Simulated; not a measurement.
# MnGe (P2_13): which magnetic order lies lowest

Aim: at the geometry relaxed with parallel moments, start MnGe (P2_13) in several magnetic orders and compare their energies.

Program: an electronic-structure code. Level of theory: DFT PBE, scalar-relativistic, plane waves, PAW. These are calculated values, not measurements.

4 further runs of the same task are left out: 4 that didn't finish.

**1. Starting point**

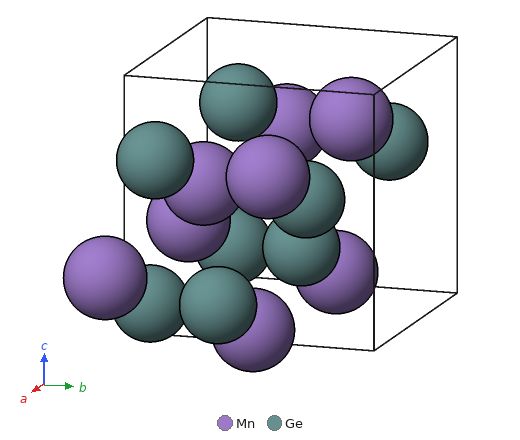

The starting structure, seen slightly off an axis (manganese light purple, germanium teal). 2×1×1 cells are drawn.

As a file:

```xyz
8
Lattice="4.7580 0.0000 0.0000 0.0000 4.7580 0.0000 0.0000 0.0000 4.7580" Properties=species:S:1:pos:R:3 pbc="T T T"
Mn    3.0283    0.6493    1.7296
Mn    0.6493    1.7296    3.0283
Mn    1.7296    3.0283    0.6493
Mn    4.1086    4.1086    4.1086
Ge    1.6314    4.0104    3.1265
Ge    4.0104    3.1265    1.6314
Ge    3.1265    1.6314    4.0104
Ge    0.7476    0.7476    0.7476
```

This cell comes from an earlier session at PBE: 13.464 Å³/atom at 0.01 GPa, on a 8×8×8 mesh.

**2. Ferrimagnetic, in the cell as typed**

Contents of input.yaml:

```yaml
crystal:
  lattice:
    - [4.7579524218, 0.0, 0.0]
    - [0.0, 4.7579524218, 0.0]
    - [0.0, 0.0, 4.7579524218]
  atoms:
    - { symbol: Mn, position: [0.6364756487, 0.1364756487, 0.3635243513], spin: 3.5 }
    - { symbol: Mn, position: [0.1364756487, 0.3635243513, 0.6364756487], spin: 3.5 }
    - { symbol: Mn, position: [0.3635243513, 0.6364756487, 0.1364756487], spin: 3.5 }
    - { symbol: Mn, position: [0.8635243513, 0.8635243513, 0.8635243513], spin: -3.5 }
    - { symbol: Ge, position: [0.3428834497, 0.8428834497, 0.6571165503] }
    - { symbol: Ge, position: [0.8428834497, 0.6571165503, 0.3428834497] }
    - { symbol: Ge, position: [0.6571165503, 0.3428834497, 0.8428834497] }
    - { symbol: Ge, position: [0.1571165503, 0.1571165503, 0.1571165503] }
basis:
  ecutwfc: 420
  ecutrho_ratio: 4
kpoints:
  mp_grid: { grid: [8, 8, 8] }
hamiltonian:
  xc: pbe
scf:
  occupations: { method: gaussian, width: 0.05 }
  lower_state_search: "off"
output:
  forces: true
  stress: true
  eigenvalues: true
  populations: true
magnetization:
  spin_polarized: true
```

Command:

```console
> dft run input.yaml --threads 2 --pin off --max-ram 5120MiB --backend cpu --events-out ev --progress --plain --runs-dir out
```

The log of the run:

```text
Warning: RAYON_NUM_THREADS=2 ignored (pool sized by the plan → 2); use --threads N
Engine: dft, aarch64-unknown-linux-gnu
Pseudopotentials: kind: paw
Pseudopotential: Mn, paw, valence charge 15, recommended cutoff 420 eV (normal), Mn.paw
Pseudopotential: Ge, paw, valence charge 14, recommended cutoff 420 eV (normal), Ge.paw
Functional definition: PBE
  parameter kappa = 0.804
  parameter beta = 0.06672455060314922
  exchange = pbe_x(kappa = kappa, mu = beta*pi^2/3)
  correlation = pbe_c(beta = beta)
Crystal: 8 atoms, lattice volume = 107.711 Å³
Basis set: ecut = 420 eV, 2103 PW (Γ), exchange–correlation on 64×64×64 points (8 copies of the dense FFT grid, shifted against one another)
Bands: 78, of which v1, the nominal top of the filled ones, is band 58 counted from 1 (57 counted from 0)
Symmetry: 3 space group operations
Space group: R3 (ITA 146), of the structure as read, at distance tolerance 4.8e-5 Å
Magnetic group: BNS 146.10 (UNI 1240), of the structure as read, at distance tolerance 4.8e-5 Å
k-points: 90 of 512 (time reversal used)
Non-local potential: Mn, projectors of the file, l = 0: 3, l = 1: 2, l = 2: 3, l = 3: 1
Non-local potential: Ge, projectors of the file, l = 0: 2, l = 1: 2, l = 2: 3, l = 3: 1
PAW form: soft (Blöchl's): semilocal exchange-correlation on the pseudo side does not see the compensation charge
PAW one-centre angular grid: Mn, 590 points (default); XC on 64 Gauss nodes
PAW one-centre angular grid: Ge, 590 points (default); XC on 64 Gauss nodes
Initial density: superposition of atomic densities (chi_scale 0.1, normalization cell)
Starting moments: Σ|m| = 14 μB on 4 of 8 sites
Initial wavefunctions: pseudopotential atomic-orbital guess
Functional: x = pbe(κ = 0.804, μ = 0.2195149727645171), c = pbe(β = 0.06672455060314922)
SCF iter   1: F=—  HF=-32775.979651 eV  |F-HF|=—  |Δ(HF+E_count)|=         —  Δρ=5.22e-2 (↑4.12e-2 ↓5.22e-2)  dr2=4.09e0  dr2_m=1.54e0  M=5.102 μB ∫|m|=11.342 μB  β_m=0.30  ethr=3.10e-3  ⟨swp⟩=4.4  Hψ=42813  notcnv=0  defer=339
preconditioner: auto → Kerker (q_TF=auto, 2.762 Å⁻¹)  [metal: Δε(μ)=0.002 eV  Ē_g=17.255 eV  σ=0.050 eV  W_gap=0.02  n_scr=32 (ndim 8)  ℏωp=32.8 eV  f_vac=0.000  D(μ)=6.37/eV (n_scr^D=80)]
spin=Collinear: Kerker preconditioning applied to the charge; magnetization (m = ρ↑ − ρ↓) channel mixes plain (no charge-response kernel on spin).
SCF iter   2: F=—  HF=-32775.547281 eV  |F-HF|=—  |Δ(HF+E_count)|=   4.32e-1  Δρ=4.41e-2 (↑4.16e-2 ↓4.41e-2)  dr2=1.15e0  dr2_m=1.62e0  M=5.047 μB ∫|m|=11.408 μB  β_m=0.30  ethr=3.10e-3  ⟨swp⟩=2.0  Hψ=17575  notcnv=0  defer=2142
Mixer restart at iter 2: flushing history
spin-set hold released at iteration 2 (the charge has settled, or the pull on large starting moments outlasts its swing): the magnetisation degrees of freedom join the quasi-Newton model from the next iteration; the mixer history was flushed
SCF iter   3: F=—  HF=-32775.605904 eV  |F-HF|=—  |Δ(HF+E_count)|=   5.86e-2  Δρ=3.65e-2 (↑3.65e-2 ↓3.41e-2)  dr2=7.43e-1  dr2_m=1.11e0  M=4.955 μB ∫|m|=11.146 μB  β_m=0.52  ethr=9.91e-4  ⟨swp⟩=2.0  Hψ=13279  notcnv=0  defer=2142
SCF iter   4: F=—  HF=-32776.021798 eV  |F-HF|=—  |Δ(HF+E_count)|=   4.16e-1  Δρ=4.78e-2 (↑2.23e-2 ↓4.78e-2)  dr2=6.48e0  dr2_m=1.90e-1  M=4.325 μB ∫|m|=10.011 μB  β_m=0.24  ethr=6.40e-4  ⟨swp⟩=3.4  Hψ=21300  notcnv=0  defer=2142  recentre
SCF iter   5: F=—  HF=-32775.723076 eV  |F-HF|=—  |Δ(HF+E_count)|=   2.99e-1  Δρ=1.94e-2 (↑1.94e-2 ↓1.41e-2)  dr2=1.59e-1  dr2_m=2.58e-1  M=4.651 μB ∫|m|=10.307 μB  β_m=0.57  ethr=6.40e-4  ⟨swp⟩=2.3  Hψ=18714  notcnv=0  defer=2152
SCF iter   6: F=—  HF=-32775.792391 eV  |F-HF|=—  |Δ(HF+E_count)|=   6.93e-2  Δρ=4.54e-3 (↑4.54e-3 ↓4.53e-3)  dr2=9.31e-3  dr2_m=1.72e-2  M=4.348 μB ∫|m|=9.242 μB  β_m=0.78  ethr=1.37e-4  ⟨swp⟩=2.8  Hψ=22779  notcnv=0  defer=2155
SCF iter   7: F=—  HF=-32775.811364 eV  |F-HF|=—  |Δ(HF+E_count)|=   1.90e-2  Δρ=4.42e-3 (↑4.42e-3 ↓1.76e-3)  dr2=1.68e-2  dr2_m=6.60e-3  M=4.369 μB ∫|m|=8.791 μB  β_m=0.89  ethr=8.03e-6  ⟨swp⟩=2.1  Hψ=24794  notcnv=0  defer=2134
SCF iter   8: F=—  HF=-32775.815428 eV  |F-HF|=—  |Δ(HF+E_count)|=   4.06e-3  Δρ=3.95e-3 (↑2.45e-3 ↓3.95e-3)  dr2=1.59e-2  dr2_m=6.87e-3  M=4.395 μB ∫|m|=8.606 μB  β_m=0.95  ethr=8.03e-6  ⟨swp⟩=2.0  Hψ=24078  notcnv=0  defer=2123
SCF iter   9: F=—  HF=-32775.823251 eV  |F-HF|=—  |Δ(HF+E_count)|=   7.82e-3  Δρ=4.73e-3 (↑4.73e-3 ↓1.45e-3)  dr2=1.58e-2  dr2_m=7.58e-3  M=4.534 μB ∫|m|=8.365 μB  β_m=0.97  ethr=8.03e-6  ⟨swp⟩=2.0  Hψ=24522  notcnv=0  defer=2127
[... 64 lines left out ...]
SCF iter  74: F=—  HF=-32775.813969 eV  |F-HF|=—  |Δ(HF+E_count)|=   4.52e-3  Δρ=3.67e-3 (↑2.85e-3 ↓3.67e-3)  dr2=1.04e-2  dr2_m=8.64e-3  M=4.338 μB ∫|m|=8.386 μB  β_m=0.14  ethr=6.08e-7  ⟨swp⟩=4.3  Hψ=72101  notcnv=0
SCF iter  75: F=—  HF=-32775.807156 eV  |F-HF|=—  |Δ(HF+E_count)|=   6.81e-3  Δρ=4.49e-3 (↑3.54e-3 ↓4.49e-3)  dr2=1.49e-2  dr2_m=1.33e-2  M=4.197 μB ∫|m|=8.533 μB  β_m=0.26  ethr=6.08e-7  ⟨swp⟩=4.6  Hψ=72219  notcnv=0
SCF iter  76: F=—  HF=-32775.781876 eV  |F-HF|=—  |Δ(HF+E_count)|=   2.53e-2  Δρ=8.41e-3 (↑6.24e-3 ↓8.41e-3)  dr2=5.88e-2  dr2_m=4.29e-2  M=3.898 μB ∫|m|=8.868 μB  β_m=0.18  ethr=6.08e-7  ⟨swp⟩=5.4  Hψ=75674  notcnv=0  recentre
SCF iter  77: F=—  HF=-32775.800808 eV  |F-HF|=—  |Δ(HF+E_count)|=   1.89e-2  Δρ=5.44e-3 (↑4.31e-3 ↓5.44e-3)  dr2=2.15e-2  dr2_m=1.95e-2  M=4.101 μB ∫|m|=8.647 μB  β_m=0.36  ethr=6.08e-7  ⟨swp⟩=5.2  Hψ=73269  notcnv=0
SCF iter  78: F=—  HF=-32775.773950 eV  |F-HF|=—  |Δ(HF+E_count)|=   2.69e-2  Δρ=9.49e-3 (↑6.82e-3 ↓9.49e-3)  dr2=7.68e-2  dr2_m=5.30e-2  M=3.829 μB ∫|m|=8.932 μB  β_m=0.15  ethr=6.08e-7  ⟨swp⟩=5.4  Hψ=75237  notcnv=0  recentre
SCF iter  79: F=—  HF=-32775.786559 eV  |F-HF|=—  |Δ(HF+E_count)|=   1.26e-2  Δρ=7.72e-3 (↑5.86e-3 ↓7.72e-3)  dr2=4.98e-2  dr2_m=3.68e-2  M=3.941 μB ∫|m|=8.822 μB  β_m=0.06  ethr=6.08e-7  ⟨swp⟩=4.1  Hψ=73102  notcnv=0
SCF iter  80: F=—  HF=-32775.804263 eV  |F-HF|=—  |Δ(HF+E_count)|=   1.77e-2  Δρ=5.03e-3 (↑4.28e-3 ↓5.03e-3)  dr2=2.72e-2  dr2_m=1.63e-2  M=4.139 μB ∫|m|=8.560 μB  β_m=0.28  ethr=6.08e-7  ⟨swp⟩=4.8  Hψ=79162  notcnv=0
SCF iter  81: F=—  HF=-32775.838604 eV  |F-HF|=—  |Δ(HF+E_count)|=   3.43e-2  Δρ=6.10e-3 (↑4.73e-3 ↓6.10e-3)  dr2=2.86e-2  dr2_m=2.39e-2  M=5.022 μB ∫|m|=7.932 μB  β_m=0.16  ethr=6.08e-7  ⟨swp⟩=5.8  Hψ=83634  notcnv=0
SCF iter  82: F=—  HF=-32775.809789 eV  |F-HF|=—  |Δ(HF+E_count)|=   2.88e-2  Δρ=4.14e-3 (↑3.26e-3 ↓4.14e-3)  dr2=1.30e-2  dr2_m=1.12e-2  M=4.245 μB ∫|m|=8.477 μB  ethr=6.08e-7  ⟨swp⟩=5.6  Hψ=80996  notcnv=0
Mixer restart at iter 82: flushing history
iteration 82: the SCF's residuals had fallen too slowly under its mixing. It goes on by minimising its free energy, and can end on another state than longer mixing would; under `scf.algorithm: density_mixing` no SCF does so, but by `scf.convergence.dm_fallback`
Error: SIGTERM received: cancelled by the caller after 82 completed SCF iterations
```

It took 24 min on 2 threads of Arm Neoverse N1, shared host.

The run was stopped at its time limit, so none of its numbers is used.

In this order, neighbours among magnetic atoms: 3 of 6 parallel, 12 of 18 parallel (shell by shell, nearest first).

(Part 1 of 4 ends here.)
